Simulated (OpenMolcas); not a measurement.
**Multiconfigurational calculation for V⁴⁺**

V⁴⁺, among 6 point charges of −2 e at 1.79 Å, octahedron (Oh), whose field is part of the energies. Computed at this level: state-averaged CASSCF, active space 1 electron in the shell 3d, basis ANO-RCC-VDZP, DKH2 scalar Hamiltonian, spin-orbit coupling by RASSI with atomic mean-field integrals (OpenMolcas).

## Input
```
&GATEWAY
Coord
1

V 0.0 0.0 0.0
Basis=ANO-RCC-VDZP
Group=XYZ
NoMove
AngMom=0.0 0.0 0.0
AMFI
XField
3 Angstrom 0
1.790000 0.000000 0.000000 -2.000000
0.000000 1.790000 0.000000 -2.000000
0.000000 0.000000 1.790000 -2.000000
&SEWARD
&RASSCF
FileOrb=start.orb
Symmetry=1
Spin=2
nActEl=1 0 0
Inactive=3 6
Ras2=5 0
CIRoot=5 5 1
SDav=5
CIMx=300
Iter=120 100
PrWF=0.3
OrbListing=Nothing
MaxOrb=0
>>> COPY $Project.JobIph JOB001
&RASSI
NrOfJobIphs=1 5
1 2 3 4 5
IphNames
JOB001
EJob
SpinOrbit
DIPRint=1.0
SOCoupling=1000.0
Subsets=2
Property=9
'ANGMOM' 1 'ANGMOM' 2 'ANGMOM' 3 'MLTPL  1' 1 'MLTPL  1' 2 'MLTPL  1' 3
'AMFI' 1 'AMFI' 2 'AMFI' 3
SOProperty=3
'ANGMOM' 1 'ANGMOM' 2 'ANGMOM' 3
```

The file start.orb holds starting orbitals from an earlier step. A driver script formed the levels outside the program, from RASSI's spin-orbit matrix and the active-space energies, averaged over the components of each term or state.

Hardware: 1 thread of Intel Xeon (Sapphire Rapids), 64 GiB of memory available, shared host.

Run as:
```bash
OMP_NUM_THREADS=1 MOLCAS_MEM=1689 MOLCAS_PROJECT=a pymolcas a.inp > a.log  # once for each step of the input, in one work folder
```

## The program's output (extracts)
```
--- SEWARD ---
Basis set label: V.ANO-RCC...5S4P2D1F.

      Electronic valence basis set:
      ------------------
      Associated Effective Charge  23.000000 au
      Associated Actual Charge     23.000000 au
      Nuclear Model: Point charge

      Shell  nPrim  nBasis  Cartesian Spherical Contaminant
         s      21       5        X
         p      15       4        X
         d      10       2                 X
         f       6       1                 X
                  Relativistic Douglas-Kroll-Hess integrals:
                    - DKH order of Hamiltonian: 2
                    - DKH order of Properties : 0
                  Atomic mean-field integrals
--- RASSCF ---
Wave function specifications:
      -----------------------------

      Number of closed shell electrons          18
      Number of electrons in active shells       1
      Max number of holes in RAS1 space          0
      Max nr of electrons in RAS3 space          0
      Number of inactive orbitals                9
      Number of active orbitals                  5
      Number of secondary orbitals              20
      Spin quantum number                      0.5
      State symmetry                             1
Orbital specifications:
      -----------------------

      Symmetry species                           1   2
                                                ag  au
      Frozen orbitals                            0   0
      Inactive orbitals                          3   6
      Active orbitals                            5   0
      RAS1 orbitals                              0   0
      RAS2 orbitals                              5   0
      RAS3 orbitals                              0   0
      Secondary orbitals                         7  13
      Deleted orbitals                           0   0
      Number of basis functions                 15  19
      Number of CSFs                             5
      Number of root(s) required                 5
      Iter CI   SX   CI       RASSCF       Energy    max ROT     max BLB   max BLB  Level Ln srch  Step   QN
          iter iter root      energy       change     param      element    value   shift minimum  type update
 Nr of preliminary CI iterations:   1
        1   1    6    0  -958.61829590    0.00E+00  -2.39E-01*   5  11 2 -5.31E-01*  0.78   0.00    SX    NO
        2   1    6    0  -958.86693595   -2.49E-01*  7.23E-02    5   8 2  5.12E-02*  0.88   0.00    SX    NO
        3   1    5    0  -958.87850796   -1.16E-02* -2.27E-02    6  12 2  1.31E-02*  0.91   0.00    SX    NO
        4   1    5    0  -958.87983169   -1.32E-03* -8.99E-03    6  12 2  6.76E-03*  0.92   0.00    SX    NO
        5   1    4    0  -958.88001715   -1.85E-04* -5.34E-03    6  12 2  2.72E-03*  0.92   1.61    LS   YES
        6   1    4    0  -958.88004803   -3.09E-05*  4.85E-04    5   8 2 -4.24E-04*  0.92   1.02    QN   YES
        7   1    4    0  -958.88004857   -5.45E-07*  2.13E-04    6   9 2 -1.51E-04*  0.92   1.44    LS   YES
        8   1    4    0  -958.88004863   -5.61E-08*  6.37E-05    5  11 2 -1.17E-04*  0.92   1.00    QN   YES
        9   1    3    0  -958.88004864   -9.43E-09   5.89E-06    5  11 2 -1.98E-05   0.92   1.16    QN   YES
      Convergence after  9 iterations
       10   1    3    0  -958.88004864   -2.60E-10   5.89E-06    3  10 1 -1.29E-06   0.92   1.16    QN   YES
      Natural orbitals and occupation numbers for root  1
      sym 1:   1.000000  -0.000000   0.000000  -0.000000  -0.000000
      Natural orbitals and occupation numbers for root  2
      sym 1:   0.000000   0.000000   0.000000   1.000000  -0.000000
      Natural orbitals and occupation numbers for root  3
      sym 1:   0.000000   1.000000   0.000000  -0.000000  -0.000000
::    RASSCF root number  1 Total energy:   -958.89226904
::    RASSCF root number  2 Total energy:   -958.89226904
::    RASSCF root number  3 Total energy:   -958.89226904
::    RASSCF root number  4 Total energy:   -958.86171804
::    RASSCF root number  5 Total energy:   -958.86171804
--- RASSI ---
SPIN-FREE ENERGIES:
  (Shifted by EMIN (a.u.) =       -958.8922690408)

 SF State       Relative EMIN(au)   Rel lowest level(eV)    D:o, cm**(-1)      L_eff

     1             0.0000000000        0.0000000000              0.0000         2.0
     2             0.0000000000        0.0000000000              0.0000         2.0
     3             0.0000000000        0.0000000000              0.0000         2.0
     4             0.0305510020        0.8313351157           6705.1699         2.0
     5             0.0305510020        0.8313351157           6705.1699         2.0
     Dipole printing threshold changed to   1.00000000E+00
Eigenvalues of complex Hamiltonian:
   -----------------------------------
  (Shifted by EMIN (a.u.) =       -958.8922690408)

 SO State       Relative EMIN(au)   Rel lowest level(eV)    D:o, cm**(-1)     J-value

     1            -0.0005928685        0.0000000000              0.0000         1.7
     2            -0.0005928685        0.0000000000              0.0000         1.6
     3            -0.0005928685        0.0000000000              0.0000         1.4
     4            -0.0005928685        0.0000000000              0.0000         1.3
     5             0.0010702150        0.0452548079            365.0046         2.0
     6             0.0010702150        0.0452548079            365.0046         2.0
     7             0.0306087630        0.8490396450           6847.9666         2.1
     8             0.0306087630        0.8490396450           6847.9666         2.1
     9             0.0306087630        0.8490396450           6847.9666         1.2
    10             0.0306087630        0.8490396450           6847.9666         1.2
Weights of the five most important spin-orbit-free states for each spin-orbit state.

 SO State  Total energy (au)           Spin-free states, spin, and weights
 -------------------------------------------------------------------------------------------------------
    1        -0.000593       3 0.5  0.6654    2 0.5  0.1665    1 0.5  0.1662    5 0.5  0.0014    4 0.5  0.0005
    2        -0.000593       2 0.5  0.5257    1 0.5  0.2724    3 0.5  0.2000    5 0.5  0.0012    4 0.5  0.0007
    3        -0.000593       3 0.5  0.4654    1 0.5  0.3925    2 0.5  0.1402    4 0.5  0.0012    5 0.5  0.0007
    4        -0.000593       1 0.5  0.4997    2 0.5  0.4984    4 0.5  0.0014    5 0.5  0.0005    3 0.5  0.0000
    5         0.001070       1 0.5  0.3333    3 0.5  0.3333    2 0.5  0.3333    5 0.5  0.0000    4 0.5  0.0000
    6         0.001070       1 0.5  0.3333    3 0.5  0.3333    2 0.5  0.3333    4 0.5  0.0000    5 0.5  0.0000
    7         0.030609       5 0.5  0.9981    2 0.5  0.0009    3 0.5  0.0009    1 0.5  0.0000    4 0.5  0.0000
    8         0.030609       5 0.5  0.9981    2 0.5  0.0009    3 0.5  0.0009    1 0.5  0.0000    4 0.5  0.0000
    9         0.030609       4 0.5  0.9981    1 0.5  0.0012    3 0.5  0.0003    2 0.5  0.0003    5 0.5  0.0000
   10         0.030609       4 0.5  0.9981    1 0.5  0.0012    3 0.5  0.0003    2 0.5  0.0003    5 0.5  0.0000
 -------------------------------------------------------------------------------------------------------
```

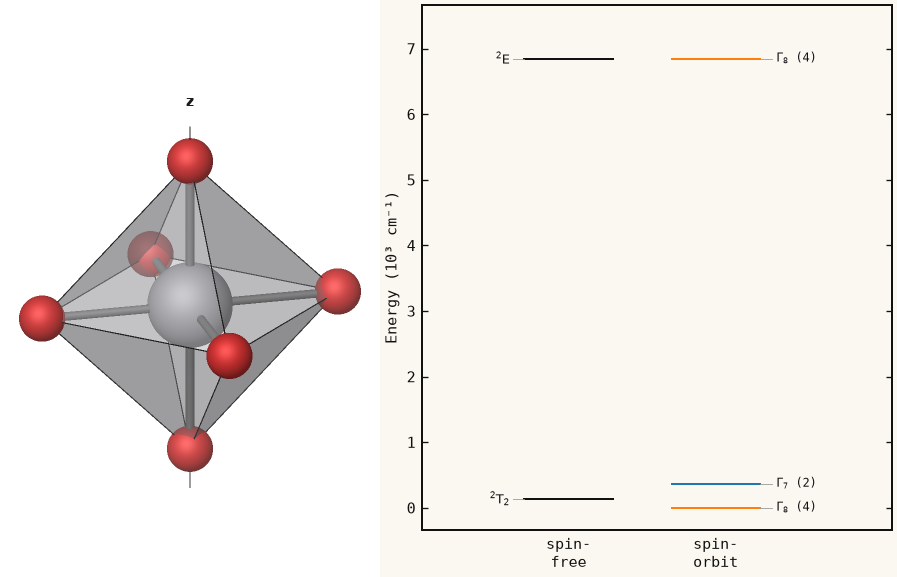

Figure 1. V⁴⁺ (3d) among 6 point charges of −2 e at 1.79 Å, arranged as: octahedron (Oh), with its levels. Labels give the representation in O, Td, D4 or D3 as the site allows (double group for half-integer spin) where it could be assigned and, in brackets, the degeneracy; spin-free states, where drawn, share the zero of the spin-orbit levels. The ground level is Γ₈, 4-fold degenerate, 100 % from states of spin multiplicity 2. The next level lies at 365 cm⁻¹ (Γ₇). The lowest spin-free state is ²T₂, from the free-ion D term; of the same spin there follows at 6,710 cm⁻¹ (²E) above it. A ligand-field fit to the spin-free states gives |10Dq| = 6,710 cm⁻¹.

## Summary

- outcome: converged
- energy of the lowest spin-free term: −958.89227 hartree
- energy of the lowest spin-orbit level: −958.89286 hartree
- largest spread among components of a term: 0.0 cm⁻¹
- wall time: 1.6 s

## Remarks

Limits: point charges lack covalency, field too small at true ligand charges.
